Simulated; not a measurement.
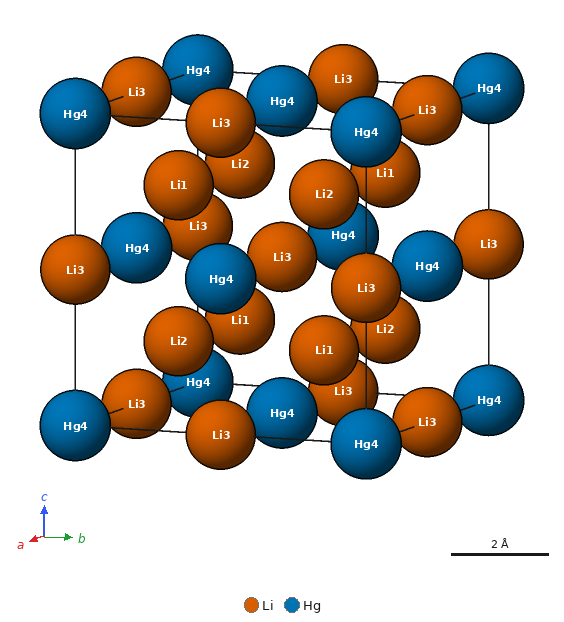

*The structure as given in the input (spheres-only view of the cell 4 times as large as that of the calculation, set on its symmetry axes, seen slightly off an axis; atoms are numbered from 1 in the order of the input). An atom can appear more than once, as a periodic image.*

## Li₃Hg: single-point calculation

System: Li₃Hg (Fm-3m, 4 atoms in the cell).
Method: DFT, PBEsol, plane waves, PAW, no spin polarisation.

The structure derives from an entry of the Crystallography Open Database. Figures and captions count atoms from 1; the log counts them from 0 in places.

### Input file
```yaml
crystal:
  lattice:
    - [0.0, 3.2805002459, 3.2805002459]
    - [3.2805002459, 0.0, 3.2805002459]
    - [3.2805002459, 3.2805002459, 0.0]
  atoms:
    - { symbol: Li, position: [0.25, 0.25, 0.25] }
    - { symbol: Li, position: [0.75, 0.75, 0.75] }
    - { symbol: Li, position: [0.5, 0.5, 0.5] }
    - { symbol: Hg, position: [0.0, 0.0, 0.0] }
basis:
  ecutwfc: "51.4 Ry"
  ecutrho_ratio: 4
  xc_grid: 4
kpoints:
  mp_grid: { grid: [10, 10, 10] }
hamiltonian:
  xc: pbesol
scf:
  occupations: { method: gaussian, width: 0.05 }
  eigensolver: { kind: davidson }
output:
  forces: true
  stress: true
```

Hardware: 4 threads of Intel Xeon (Granite Rapids), 32 GiB of memory available, shared host.

Command:
```bash
dft run input.yaml --threads 4 --pin off --max-ram 9216MiB --backend cpu --events-out ev --progress --plain --runs-dir out
```

### The program's output
```
Engine: dft, x86_64-unknown-linux-gnu
Pseudopotentials: kind: paw
Pseudopotential: Li, paw, valence charge 3, recommended cutoff 420 eV (normal), Li.paw
Pseudopotential: Hg, paw, valence charge 20, recommended cutoff 420 eV (normal), Hg.paw
Functional definition: PBEsol
  exchange = pbesol_x
  correlation = pbesol_c
Crystal: 4 atoms, lattice volume = 70.607 Å³
Basis set: ecut = 699.3326265218916 eV, 2975 PW (Γ), exchange–correlation on 180×180×180 points (64 copies of the dense FFT grid, shifted against one another)
Bands: 19, of which v1, the nominal top of the filled ones, is band 15 counted from 1 (14 counted from 0)
Symmetry: 48 space group operations
Space group: Fm-3m (ITA 225), of the structure as read, at distance tolerance 4.1e-5 Å
k-points: 47 of 1000
Non-local potential: Li, projectors of the file, l = 0: 3, l = 1: 2, l = 2: 1
Non-local potential: Hg, projectors of the file, l = 0: 3, l = 1: 2, l = 2: 2, l = 3: 1
PAW form: soft (Blöchl's): semilocal exchange-correlation on the pseudo side does not see the compensation charge
PAW frozen core: Hg, regenerated for the run's functional, and the local potential with it (the file was generated under x = pbe(κ = 0.804, μ = 0.2195149727645171), c = pbe(β = 0.06672455060314922))
PAW one-centre angular grid: Li, 110 points (default); XC on 64 Gauss nodes
PAW one-centre angular grid: Hg, 590 points (default); XC on 64 Gauss nodes
Initial density: superposition of atomic densities (neutral atoms: chi_scale 0, normalization atom), corrected by the library's trained network
Initial wavefunctions: pseudopotential atomic-orbital guess
Functional: x = pbesol(κ = 0.804, μ = 0.12345679012345678), c = pbesol(β = 0.046)
SCF iter   1: F=—  HF=-14278.214420 eV  |F-HF|=—  |Δ(HF+E_count)|=         —  Δρ=2.24e-3  dr2=3.20e-3  ethr=1.77e-3  ⟨swp⟩=10.7  Hψ=4331  notcnv=0  reapply=3
preconditioner: auto → Kerker (q_TF=auto, 2.352 Å⁻¹)  [metal: Δε(μ)=0.017 eV  Ē_g=9.277 eV  σ=0.050 eV  W_gap=0.19  n_scr=14 (ndim 8)  ℏωp=17.1 eV  f_vac=0.000  D(μ)=2.02/eV (n_scr^D=14)]
SCF iter   2: F=—  HF=-14278.212191 eV  |F-HF|=—  |Δ(HF+E_count)|=   2.23e-3  Δρ=9.41e-4  dr2=6.28e-4  ethr=1.10e-5  ⟨swp⟩=3.5  Hψ=2190  notcnv=0  defer=13
iter 3 solved again at ethr=1.53e-7 eV; its pass at ethr=2.16e-6 eV (dr2=4.44e-5 eV) is discarded
SCF iter   3: F=—  HF=-14278.211514 eV  |F-HF|=—  |Δ(HF+E_count)|=   6.78e-4  Δρ=2.10e-4  dr2=4.44e-5  ethr=1.53e-7  ⟨swp⟩=2.0  Hψ=3697  notcnv=0  defer=2
SCF iter   4: F=—  HF=-14278.211502 eV  |F-HF|=—  |Δ(HF+E_count)|=   1.16e-5  Δρ=7.02e-5  dr2=4.06e-6  ethr=1.53e-7  ⟨swp⟩=3.0  Hψ=1683  notcnv=0  defer=2
SCF iter   5: F=—  HF=-14278.211501 eV  |F-HF|=—  |Δ(HF+E_count)|=   9.83e-7  Δρ=1.34e-5  dr2=1.95e-7  ethr=1.40e-8  ⟨swp⟩=3.0  Hψ=1677  notcnv=0  defer=1
SCF iter   6: F=-14278.211501 eV  HF=-14278.211501 eV  |F-HF|=5.94e-9  |Δ(HF+E_count)|=   1.79e-8  Δρ=3.90e-6  dr2=1.78e-8  ethr=6.73e-10  ⟨swp⟩=3.4  Hψ=1816  notcnv=0  defer=1
SCF 1 converged in 6 iterations: F = -14278.211501 eV  dr2 = 1.78e-8
  Residual-converged pass: ⟨swp⟩=3.0  Hψ=1986  notcnv=0  max |occ|·‖R‖ = 6.6e-6 eV (tolerance 6.7e-6 eV)  dr2=1.74e-8  dr2_onsite=1.86e-10  max |Δocc| = 4.3e-9
  greatest PAW one-centre occupation: 1.000 electrons in one spin orbital (limit 2), on the Hg atom at site 3 (counted from 0), in its partial waves of l = 0
SCF converged after 6 iterations
Free energy (F): -14278.211501 eV
Harris-Foulkes:  -14278.211501 eV  (|F-HF|=5.94e-9)
Internal energy: -14278.208982 eV  (E = F + TS)
E sigma→0 (E₀):  -14278.210242 eV
Entropy (-TS):   -0.002519 eV (-0.630 meV/atom)
Fermi energy:    6.198220 eV
--- Per-component energies (eV) ---
  E_band       = -790.343238
  E_kinetic    = 668.985861
  E_local      = -3859.772071  (includes V_loc(G=0)·N_el)
  E_nonlocal   = -25.687490
  E_hartree    = 1603.130913
  E_xc         = -250.698105
  E_vxc        = -302.885706  (∫ρ·V_xc dr)
  E_paw        = -9858.232172  (= ΣΔE_a)
  E_vpaw       = -477.247288  (= ΣTr[D̂ρ^β])
  E_aug_tail   = -0.000047  (compensation charges beyond the density's cutoff)
  E_ewald      = -2556.264523
  E_core_change = 0.328651  (= ΣΔE_core)
  E_smearing   = -0.002519  (= −TS)
  E_closure    = -0.000000  (closes the sum)
  Σ components = -14278.211501   (vs F -14278.211501, Δ=0.00e0)
--- Forces (eV/Å), atoms counted from 1 ---
  atom   1  Li    -0.00000000     0.00000000     0.00000000
  atom   2  Li     0.00000000    -0.00000000    -0.00000000
  atom   3  Li     0.00000000    -0.00000000     0.00000000
  atom   4  Hg    -0.00000000     0.00000000     0.00000000
  max |Σ_I F_I| component: 3.43e-30 eV/Å
--- Stress (GPa, compression-positive) ---
       -1.298475      -0.000000       0.000000
       -0.000000      -1.298475      -0.000000
        0.000000       0.000000      -1.298475
  P = ⅓ Tr σ = -1.2985 GPa (-12.985 kbar)
```

### Summary

```csv
quantity,value
outcome,converged
space group (tolerance 0.01 Å),Fm-3m (225)
electrons treated,29
free energy,−14278.2115 eV
Fermi energy,6.198 eV
pressure,−1.30 GPa
largest force (length of the vector),under 0.001 eV/Å
wall time,1.2 s (CPU time 4.1 s)
peak memory,0.78 GiB
```

### Remarks

Settings chosen away from the usual ones: basis.xc_grid = 4, basis.ecutwfc = "51.4 Ry", scf.eigensolver.kind = "davidson". Spin–orbit coupling is left out, which matters for Hg.
